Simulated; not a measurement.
# Relaxation around Cl on the S site in ZnS

Cl on the S site in ZnS, a crystal with space group F4̄3m: charge state −1, in a supercell of 54 atoms. The atoms were relaxed with r²SCAN.

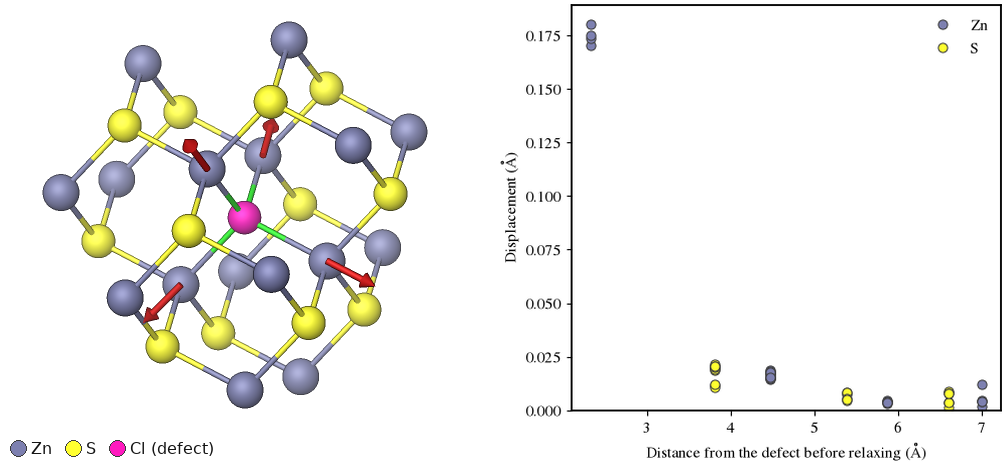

Left: the surroundings of the defect before relaxing, with arrows 8 times as long as the displacements. Right: how far each other atom moves.

The nearest neighbours of the Cl atom are four Zn. Their distance from it grows from 2.33 to 2.51 Å on average. The largest displacement of another atom is 0.18 Å; beyond 5.7 Å, half the shortest distance between a defect and its periodic image, no atom moves by more than 0.02 Å.

The run (relaxation of atoms, r2SCAN, Zn27S26Cl, 54 atoms, charge -1, k-mesh 1×1×1, cutoff 500 eV) took 2.7 min on 4 threads of Arm Neoverse V1, shared host.
